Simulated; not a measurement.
**FeGe2 (I4/mcm): magnetic orders compared**

Which of a few magnetic orders of FeGe2 (I4/mcm) is lowest at one geometry?

Method: DFT r²SCAN, scalar-relativistic, plane waves, PAW.

### Step 1. Starting point

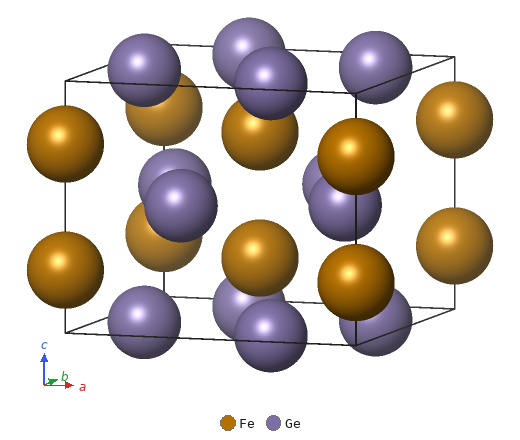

The starting structure, seen slightly off an axis (iron orange, germanium purple). Atoms on the faces are drawn again on the opposite ones. The cell drawn here is the conventional one.

As a file:

```cif
data_structure
_symmetry_space_group_name_H-M 'P 1'
_symmetry_Int_Tables_number 1
_cell_length_a 4.8553
_cell_length_b 4.8553
_cell_length_c 4.8553
_cell_angle_alpha 104.795
_cell_angle_beta 104.795
_cell_angle_gamma 119.292
_cell_volume 86.14
loop_
_atom_site_label
_atom_site_type_symbol
_atom_site_fract_x
_atom_site_fract_y
_atom_site_fract_z
_atom_site_occupancy
Fe1 Fe 0.75000 0.75000 0.00000 1
Fe2 Fe 0.25000 0.25000 0.00000 1
Ge1 Ge 0.15464 0.65464 0.80928 1
Ge2 Ge 0.34536 0.15464 0.50000 1
Ge3 Ge 0.65464 0.84536 0.50000 1
Ge4 Ge 0.84536 0.34536 0.19072 1
```

An earlier run at r²SCAN left this cell at 14.356 Å³/atom and -0.03 GPa (10×10×10 mesh).

### Step 2. Antiferromagnetic, in the cell as typed

input.yaml reads:

```yaml
crystal:
  lattice:
    - [-2.9625795088, 2.9625795088, 2.4535606508]
    - [2.9625795088, -2.9625795088, 2.4535606508]
    - [2.9625795088, 2.9625795088, -2.4535606508]
  atoms:
    - { symbol: Fe, position: [0.75, 0.75, 0.0], spin: 2.5 }
    - { symbol: Fe, position: [0.25, 0.25, 0.0], spin: -2.5 }
    - { symbol: Ge, position: [0.1546405243, 0.6546405243, 0.8092810486] }
    - { symbol: Ge, position: [0.3453594757, 0.1546405243, 0.5] }
    - { symbol: Ge, position: [0.6546405243, 0.8453594757, 0.5] }
    - { symbol: Ge, position: [0.8453594757, 0.3453594757, 0.1907189514] }
basis:
  ecutwfc: 500
  ecutrho_ratio: 4
kpoints:
  mp_grid: { grid: [10, 10, 10] }
hamiltonian:
  xc: r2scan
scf:
  occupations: { method: gaussian, width: 0.05 }
  lower_state_search: "off"
output:
  forces: true
  stress: true
  eigenvalues: true
  populations: true
magnetization:
  spin_polarized: true
```

Launch:

```sh
> dft run input.yaml --threads 4 --pin off --max-ram 10240MiB --backend cpu --events-out ev --progress --plain --runs-dir out
```

What it wrote:

```text
Warning: RAYON_NUM_THREADS=4 ignored (pool sized by the plan → 4); use --threads N
Engine: dft, aarch64-unknown-linux-gnu
Pseudopotentials: kind: paw
Pseudopotential: Fe, paw, valence charge 16, recommended cutoff 500 eV (meta_gga), Fe.paw
Pseudopotential: Ge, paw, valence charge 14, recommended cutoff 500 eV (meta_gga), Ge.paw
Functional definition: r2SCAN
  parameter k0 = 0.174
  parameter k1 = 0.065
  parameter a1 = 4.9479
  exchange = r2scan_x(k0 = k0, k1 = k1, a1 = a1)
  correlation = r2scan_c
Crystal: 6 atoms, lattice volume = 86.138 Å³
Basis set: ecut = 500 eV, 2185 PW (Γ), exchange–correlation on 144×144×144 points (64 copies of the dense FFT grid, shifted against one another)
Bands: 56, of which v1, the nominal top of the filled ones, is band 44 counted from 1 (43 counted from 0)
Symmetry: 8 space group operations
Space group: I422 (ITA 97), of the structure as read, at distance tolerance 4.4e-5 Å
Magnetic group: BNS 140.549 (UNI 1209), of the structure as read, at distance tolerance 4.4e-5 Å
k-points: 102 of 1000 (time reversal used)
Non-local potential: Fe, projectors of the file, l = 0: 3, l = 1: 2, l = 2: 3, l = 3: 1
Non-local potential: Ge, projectors of the file, l = 0: 2, l = 1: 2, l = 2: 3, l = 3: 1
PAW form: soft (Blöchl's): semilocal exchange-correlation on the pseudo side does not see the compensation charge
PAW frozen core: Fe, regenerated for the run's functional (the file was generated under x = pbe(κ = 0.804, μ = 0.2195149727645171), c = pbe(β = 0.06672455060314922))
PAW frozen core: Ge, regenerated for the run's functional (the file was generated under x = pbe(κ = 0.804, μ = 0.2195149727645171), c = pbe(β = 0.06672455060314922))
PAW one-centre angular grid: Fe, 590 points (default); XC on 160 Gauss nodes
PAW one-centre angular grid: Ge, 590 points (default); XC on 160 Gauss nodes
Initial density: superposition of atomic densities (chi_scale 0.1, normalization cell)
Starting moments: Σ|m| = 5 μB on 2 of 6 sites
Starting magnetic order: antiferromagnet; an inversion exchanges its spin sublattices: spin-degenerate at every k-point
Initial wavefunctions: pseudopotential atomic-orbital guess
Functional: x = r2scan, c = r2scan; τ floored in thin density (d = 2e-4 eV/Å³)
SCF iter   1: F=-26163.826755 eV  HF=-26183.692334 eV  |F-HF|=1.99e1  |Δ(HF+E_count)|=         —  Δρ=7.57e-2 (↑7.57e-2 ↓7.57e-2)  dr2=2.21e1  dr2_τ=1.70e-1  dr2_m=1.50e0  M=-0.000 μB ∫|m|=3.447 μB  β_m=0.30  ethr=3.10e-3  ⟨swp⟩=4.8  Hψ=36487  notcnv=0  defer=225
preconditioner: auto → Kerker (q_TF=auto, 2.738 Å⁻¹)  [metal: Δε(μ)=0.003 eV  Ē_g=19.616 eV  σ=0.050 eV  W_gap=0.03  n_scr=34 (ndim 8)  ℏωp=33.9 eV  f_vac=0.000  D(μ)=4.10/eV (n_scr^D=34)]
spin=Collinear: Kerker preconditioning applied to the charge; magnetization (m = ρ↑ − ρ↓) channel mixes plain (no charge-response kernel on spin).
SCF iter   2: F=-26180.855373 eV  HF=-26182.261093 eV  |F-HF|=1.41e0  |Δ(HF+E_count)|=    1.43e0  Δρ=3.77e-2 (↑3.77e-2 ↓3.77e-2)  dr2=2.47e0  dr2_τ=1.80e-2  dr2_m=1.07e-1  M=0.000 μB ∫|m|=4.383 μB  β_m=0.30  ethr=3.10e-3  ⟨swp⟩=3.0  Hψ=25240  notcnv=0  defer=1090  κ⁻¹=1.0e0(r=1)
SCF iter   3: F=-26181.302218 eV  HF=-26182.247887 eV  |F-HF|=9.46e-1  |Δ(HF+E_count)|=   1.32e-2  Δρ=1.90e-2 (↑1.90e-2 ↓1.90e-2)  dr2=1.69e0  dr2_τ=8.30e-3  dr2_m=1.08e-1  M=-0.000 μB ∫|m|=4.242 μB  β_m=0.30  ethr=2.81e-3  ⟨swp⟩=2.5  Hψ=17329  notcnv=0  defer=1104  κ⁻¹=2.7e-3(r=2)
SCF iter   4: F=-26182.144287 eV  HF=-26182.134568 eV  |F-HF|=9.72e-3  |Δ(HF+E_count)|=   1.13e-1  Δρ=8.99e-3 (↑8.98e-3 ↓8.99e-3)  dr2=1.46e-1  dr2_τ=4.95e-3  dr2_m=3.11e-2  M=0.000 μB ∫|m|=4.587 μB  β_m=1.00  ethr=1.92e-3  ⟨swp⟩=2.6  Hψ=15990  notcnv=0  defer=1104  κ⁻¹=3.9e-5(r=3)
SCF iter   5: F=-26182.227804 eV  HF=-26182.200348 eV  |F-HF|=2.75e-2  |Δ(HF+E_count)|=   6.58e-2  Δρ=4.89e-3 (↑4.89e-3 ↓4.87e-3)  dr2=5.42e-2  dr2_τ=3.54e-4  dr2_m=5.14e-3  M=-0.000 μB ∫|m|=4.784 μB  β_m=1.00  ethr=1.66e-4  ⟨swp⟩=2.0  Hψ=24356  notcnv=0  defer=1134  κ⁻¹=3.8e-5(r=4)
SCF iter   6: F=-26182.229841 eV  HF=-26182.216967 eV  |F-HF|=1.29e-2  |Δ(HF+E_count)|=   1.66e-2  Δρ=3.89e-3 (↑3.89e-3 ↓3.85e-3)  dr2=4.39e-2  dr2_τ=2.21e-4  dr2_m=4.65e-4  M=0.000 μB ∫|m|=4.822 μB  β_m=0.30  ethr=6.16e-5  ⟨swp⟩=2.0  Hψ=15718  notcnv=0  defer=1134
Mixer restart at iter 6: flushing history
spin-set hold released at iteration 6 (site moments contracting): the magnetisation degrees of freedom join the quasi-Newton model from the next iteration; the mixer history was flushed
SCF iter   7: F=-26182.258542 eV  HF=-26182.237251 eV  |F-HF|=2.13e-2  |Δ(HF+E_count)|=   2.03e-2  Δρ=1.46e-3 (↑1.46e-3 ↓1.36e-3)  dr2=1.10e-3  dr2_τ=6.70e-5  dr2_m=1.03e-3  M=-0.000 μB ∫|m|=4.861 μB  β_m=0.30  ethr=4.98e-5  ⟨swp⟩=2.0  Hψ=13811  notcnv=0  defer=1134  κ⁻¹=1.0e0(r=1)
SCF iter   8: F=-26182.258813 eV  HF=-26182.249190 eV  |F-HF|=9.62e-3  |Δ(HF+E_count)|=   1.19e-2  Δρ=1.81e-3 (↑1.75e-3 ↓1.81e-3)  dr2=5.14e-3  dr2_τ=3.10e-5  dr2_m=9.84e-4  M=0.001 μB ∫|m|=4.873 μB  β_m=0.30  ethr=1.25e-6  ⟨swp⟩=2.0  Hψ=20314  notcnv=0  defer=1134  κ⁻¹=4.7e-3(r=2)
SCF iter   9: F=-26182.259855 eV  HF=-26182.252242 eV  |F-HF|=7.61e-3  |Δ(HF+E_count)|=   3.05e-3  Δρ=1.71e-3 (↑1.67e-3 ↓1.71e-3)  dr2=3.91e-3  dr2_τ=2.82e-5  dr2_m=1.07e-3  M=0.000 μB ∫|m|=4.881 μB  β_m=0.30  ethr=1.25e-6  ⟨swp⟩=1.4  Hψ=11354  notcnv=0  defer=1134  κ⁻¹=2.4e-4(r=3)
SCF iter  10: F=-26182.261406 eV  HF=-26182.256638 eV  |F-HF|=4.77e-3  |Δ(HF+E_count)|=   4.40e-3  Δρ=1.60e-3 (↑1.39e-3 ↓1.60e-3)  dr2=2.22e-3  dr2_τ=2.28e-5  dr2_m=1.08e-3  M=0.001 μB ∫|m|=4.898 μB  β_m=0.30  ethr=1.25e-6  ⟨swp⟩=2.0  Hψ=19692  notcnv=0  defer=1134  κ⁻¹=1.3e-4(r=4)
SCF iter  11: F=-26182.264093 eV  HF=-26182.263275 eV  |F-HF|=8.18e-4  |Δ(HF+E_count)|=   6.64e-3  Δρ=5.08e-4 (↑5.08e-4 ↓4.59e-4)  dr2=9.55e-5  dr2_τ=2.48e-6  dr2_m=1.46e-4  M=-0.000 μB ∫|m|=4.973 μB  β_m=0.30  ethr=1.25e-6  ⟨swp⟩=2.0  Hψ=21050  notcnv=0  defer=1134  κ⁻¹=2.3e-5(r=5)
SCF iter  12: F=-26182.264341 eV  HF=-26182.264156 eV  |F-HF|=1.85e-4  |Δ(HF+E_count)|=   8.81e-4  Δρ=2.30e-4 (↑2.30e-4 ↓2.29e-4)  dr2=7.33e-5  dr2_τ=1.15e-6  dr2_m=2.52e-5  M=0.000 μB ∫|m|=4.998 μB  β_m=0.30  ethr=1.09e-7  ⟨swp⟩=2.0  Hψ=20776  notcnv=0  defer=1134  κ⁻¹=1.8e-5(r=6)
SCF iter  13: F=-26182.264455 eV  HF=-26182.264422 eV  |F-HF|=3.31e-5  |Δ(HF+E_count)|=   2.66e-4  Δρ=1.20e-4 (↑1.20e-4 ↓1.20e-4)  dr2=1.04e-5  dr2_τ=2.49e-7  dr2_m=7.38e-6  M=0.000 μB ∫|m|=5.010 μB  β_m=0.33  ethr=8.33e-8  ⟨swp⟩=2.0  Hψ=19422  notcnv=0  defer=1134  κ⁻¹=1.6e-5(r=7)
SCF iter  14: F=-26182.264462 eV  HF=-26182.264473 eV  |F-HF|=1.04e-5  |Δ(HF+E_count)|=   5.10e-5  Δρ=1.21e-4 (↑1.21e-4 ↓1.21e-4)  dr2=3.64e-5  dr2_τ=1.70e-7  dr2_m=8.78e-7  M=0.000 μB ∫|m|=5.010 μB  β_m=0.89  ethr=1.19e-8  ⟨swp⟩=2.2  Hψ=19469  notcnv=0  defer=1134  κ⁻¹=1.2e-5(r=8)
SCF iter  15: F=-26182.264465 eV  HF=-26182.264482 eV  |F-HF|=1.72e-5  |Δ(HF+E_count)|=   9.43e-6  Δρ=9.32e-5 (↑9.32e-5 ↓9.31e-5)  dr2=2.89e-5  dr2_τ=6.33e-8  dr2_m=7.72e-8  M=0.000 μB ∫|m|=5.010 μB  β_m=1.20  ethr=1.19e-8  ⟨swp⟩=2.0  Hψ=19152  notcnv=0  defer=1134  κ⁻¹=2.2e-5(r=8)
SCF iter  16: F=-26182.264480 eV  HF=-26182.264480 eV  |F-HF|=8.33e-8  |Δ(HF+E_count)|=   2.19e-6  Δρ=1.89e-5 (↑1.89e-5 ↓1.89e-5)  dr2=9.23e-7  dr2_τ=3.10e-9  dr2_m=4.21e-9  M=0.000 μB ∫|m|=5.012 μB  β_m=1.20  ethr=1.19e-8  ⟨swp⟩=2.0  Hψ=11884  notcnv=0  defer=1134  κ⁻¹=1.2e-5(r=8)
SCF iter  17: F=-26182.264481 eV  HF=-26182.264480 eV  |F-HF|=5.87e-7  |Δ(HF+E_count)|=   1.24e-7  Δρ=1.12e-5 (↑1.11e-5 ↓1.12e-5)  dr2=1.22e-7  dr2_τ=1.65e-9  dr2_m=1.67e-8  M=0.000 μB ∫|m|=5.012 μB  β_m=1.20  ethr=1.05e-9  ⟨swp⟩=2.0  Hψ=12592  notcnv=0  defer=1134  κ⁻¹=2.6e-6(r=8)
SCF iter  18: F=-26182.264481 eV  HF=-26182.264481 eV  |F-HF|=1.38e-7  |Δ(HF+E_count)|=   5.79e-7  Δρ=4.12e-6 (↑3.97e-6 ↓4.12e-6)  dr2=2.05e-8  dr2_τ=1.76e-10  dr2_m=8.29e-9  M=0.000 μB ∫|m|=5.013 μB  ethr=1.14e-10  ⟨swp⟩=10.0  Hψ=54270  notcnv=0
SCF 1 converged in 18 iterations: F = -26182.264481 eV  dr2 = 2.05e-8
this state was not tested for a lower state beside it, because the mixer in use, unlike msr1, does not test its closes by its own steps (another_mixer; see scf.mixing.algorithm and scf.lower_state_search)
SCF converged after 18 iterations
Magnetization: 0.0001 μB (44.0000 up, 44.0000 down)
Absolute magnetization: 5.0285 μB (∫|ρ↑−ρ↓|, with the PAW one-centre terms)
Spin contamination: 2.0221 ħ² per cell (⟨S²⟩ above its minimum at these occupations)
Per-site moments (μB) at R_I (Å): [(2.0549522237790194, 1.012093768455), (-2.054874417820292, 1.012093768455), (-9.329308390619599e-8, 1.054252193763263), (-9.329308391625875e-8, 1.0542521937632632), (-9.329308407905253e-8, 1.054252193763263), (-9.329308449486387e-8, 1.054252193763263)]
Free energy (F): -26182.264481 eV
Harris-Foulkes:  -26182.264481 eV  (|F-HF|=1.38e-7)
Internal energy: -26182.260701 eV  (E = F + TS)
E sigma→0 (E₀):  -26182.262591 eV
Entropy (-TS):   -0.003780 eV (-0.630 meV/atom)
Fermi energy:    14.900010 eV
--- Per-component energies (eV) ---
  E_band       = -857.600344
  E_kinetic    = 1153.135126
  E_local      = -12725.572043  (includes V_loc(G=0)·N_el)
  E_nonlocal   = 2119.857963
  E_hartree    = 5552.765850
  E_xc         = -506.522208
  E_vxc        = -613.812813  (∫ρ·V_xc dr)
  E_paw        = -10889.593914  (= ΣΔE_a)
  E_vpaw       = -1936.763890  (= ΣTr[D̂ρ^β])
  E_aug_tail   = 0.000581  (compensation charges beyond the density's cutoff)
  E_vtau       = 40.016362  (kinetic-family band-sum trace: ∫τ·v_τ [+ j·A + Jᵃ·Aᵃ] dr)
  E_ewald      = -10881.410042
  E_core_change = -4.922013  (= ΣΔE_core)
  E_smearing   = -0.003780  (= −TS)
  E_closure    = 0.000000  (closes the sum)
  Σ components = -26182.264481   (vs F -26182.264481, Δ=0.00e0)
--- Forces (eV/Å), atoms counted from 1 ---
  atom   1  Fe     0.00000000     0.00000000    -0.00000000
  atom   2  Fe    -0.00000000     0.00000000     0.00000000
  atom   3  Ge     0.22565123     0.22565123    -0.00000000
  atom   4  Ge     0.22565123    -0.22565123     0.00000000
  atom   5  Ge    -0.22565123     0.22565123     0.00000000
  atom   6  Ge    -0.22565123    -0.22565123    -0.00000000
  max |Σ_I F_I| component: 2.78e-17 eV/Å
--- Stress (GPa, compression-positive) ---
       -0.110739       0.000000       0.000000
        0.000000      -0.110739      -0.000000
        0.000000      -0.000000       4.825826
  P = ⅓ Tr σ = 1.5348 GPa (15.348 kbar)
--- Band table (eV; the first three rows and the last of 204) ---
[... 4 lines left out ...]
--- Löwdin populations: 6 sites ---
  site symbol       q [e]    m [muB]
     0     Fe     15.5180     2.0597
     1     Fe     15.5180    -2.0596
     2     Ge     14.1510    -0.0000
     3     Ge     14.1510    -0.0000
     4     Ge     14.1510    -0.0000
     5     Ge     14.1510    -0.0000
  spilling = 0.004090 (of n_electrons = 88.000000)
```

Run time: 92 s. Hardware: 4 threads of Arm Neoverse V2, shared host; peak memory 1.2 GiB.

In short: volume 14.356 Å³/atom, pressure 1.53 GPa, metallic, moments in the atoms' spheres Fe 2.05, -2.05 μB.

In this order, neighbours among magnetic atoms: 0 of 2 parallel, 0 of 4 parallel (shell by shell, nearest first).

[end of part 1 of 4]
